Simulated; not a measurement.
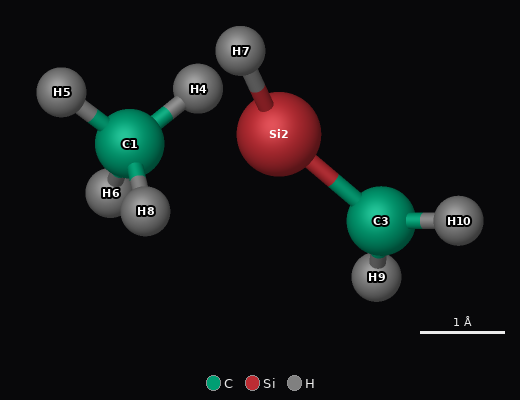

The structure as given in the input (ball-and-stick view, seen at a tilt; atoms are numbered from 1 in the order of the input). Bond lengths as drawn: C–H 1.08 to 1.12 Å, C–Si 1.68 Å and H–Si 1.47 Å.

**C2H7Si (charge +1): single-point calculation**

C2H7Si, charge +1, computed with RHF-CCSD(T), frozen core/def2-TZVPP.

The geometry comes from this level: PBE0-D4/def2-TZVP.

**What the program printed**
```
Functional definition: HF
  name "HF"
  cite "Fock, Z. Phys. 61, 126 (1930) doi:10.1007/BF01340294"
  parent pbe
  exchange = exact_x
  correlation = 0
1146 factors; integrals over basis functions are off by at most 9.2e-4 eV
mean field evaluation 1: about -10018.4896 eV, gradient 4.9e1 eV
mean field evaluation 2: about -10018.4944 eV, gradient 4.9e1 eV
mean field evaluation 4: about -10024.7583 eV, gradient 4.6e0 eV
mean field evaluation 8: about -10024.8678 eV, gradient 5.0e-1 eV
mean field evaluation 16: about -10024.7542 eV, gradient 4.6e0 eV
mean field -10024.87057387 eV, -368.4071984884 hartree, gradient 6.1e-6 eV, S^2 0.000000; 0 other end points of the search recorded, 0 dependent functions left out; unrestricted orbitals would lower it
7 core orbitals not correlated: weight in the atoms' cores, before any rotation towards them, 1.000 or more for the frozen orbitals, at most 0.000 for the correlated occupied ones
reference -10024.87057387 eV, -368.4071984884 hartree; 9, 9 occupied and 186, 186 virtual orbitals, 1146 factors
second order -12.86092429 eV of doubles, -0.00000000 eV of singles
cycle   1  -13.52907194 eV  change   -6.7e-1 eV  update   8.6e-2
cycle   2  -13.91629475 eV  change   -3.9e-1 eV  update   2.9e-2
cycle   3  -13.99487027 eV  change   -7.9e-2 eV  update   1.3e-2
cycle   4  -13.99031407 eV  change    4.6e-3 eV  update   3.8e-3
cycle   5  -13.99007516 eV  change    2.4e-4 eV  update   1.6e-3
cycle   6  -13.99008755 eV  change   -1.2e-5 eV  update   4.7e-4
cycle   7  -13.99013496 eV  change   -4.7e-5 eV  update   2.0e-4
cycle   8  -13.99019335 eV  change   -5.8e-5 eV  update   7.4e-5
cycle   9  -13.99018311 eV  change    1.0e-5 eV  update   2.6e-5
cycle  10  -13.99017234 eV  change    1.1e-5 eV  update   8.1e-6
```

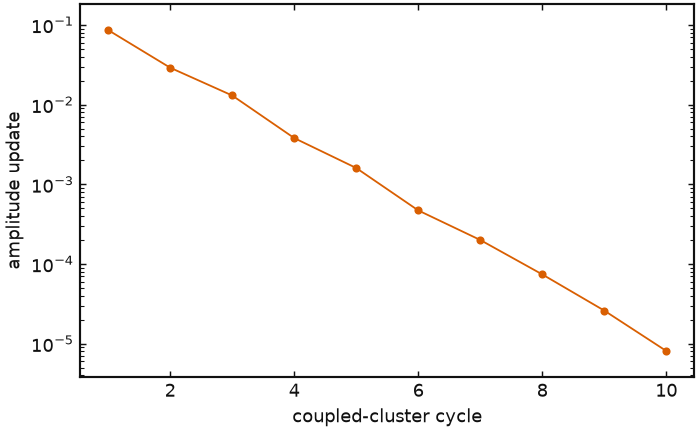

Convergence of the coupled-cluster equations: amplitude update against the coupled-cluster cycle. The residual falls at every step.

```
perturbative correction -0.60882565 eV, -0.0223739300 hartree
Total energy: -10039.46957187 eV, -368.9437017692 hartree
```

This output came from the following input.

**Input**
```yaml
crystal:
  periodic: [false, false, false]
  atoms:
    - {symbol: C, position_ang: [-1.183227, 1.191348, -0.543332]}
    - {symbol: Si, position_ang: [0.729119, 0.102673, -0.471653]}
    - {symbol: C, position_ang: [0.983952, -0.738615, 0.954221]}
    - {symbol: H, position_ang: [-1.222886, 0.113048, -0.829542]}
    - {symbol: H, position_ang: [-1.296158, 1.801026, -1.435699]}
    - {symbol: H, position_ang: [-2.009777, 1.268369, 0.167054]}
    - {symbol: H, position_ang: [1.269266, 0.496994, -1.775466]}
    - {symbol: H, position_ang: [-0.338808, 1.609713, 0.067971]}
    - {symbol: H, position_ang: [0.278133, -0.765461, 1.776149]}
    - {symbol: H, position_ang: [1.897168, -1.316937, 1.066588]}
basis:
  gaussian: {orbitals: def2-TZVPP}
total_charge: 1
correlation: {method: ccsd_t}
```

Launched with:
```bash
dft run in.yaml --threads 2 --pin off --events-out ev --progress --plain --max-ram 4352MiB
```

**Summary**

- outcome: converged
- total energy: −10039.4696 eV
- mean-field energy: −10024.8706 eV
- CCSD correlation: −13.9902 eV
- (T) correction: −0.6088 eV
- T1 diagnostic: 0.014
- SCF solution under orbital rotations: stable within restricted orbitals
- hardware: 2 threads of Arm Neoverse V2, 23 GiB of memory available, shared host
- wall time: 42 s (CPU time 83 s)
- peak memory: 2.4 GiB
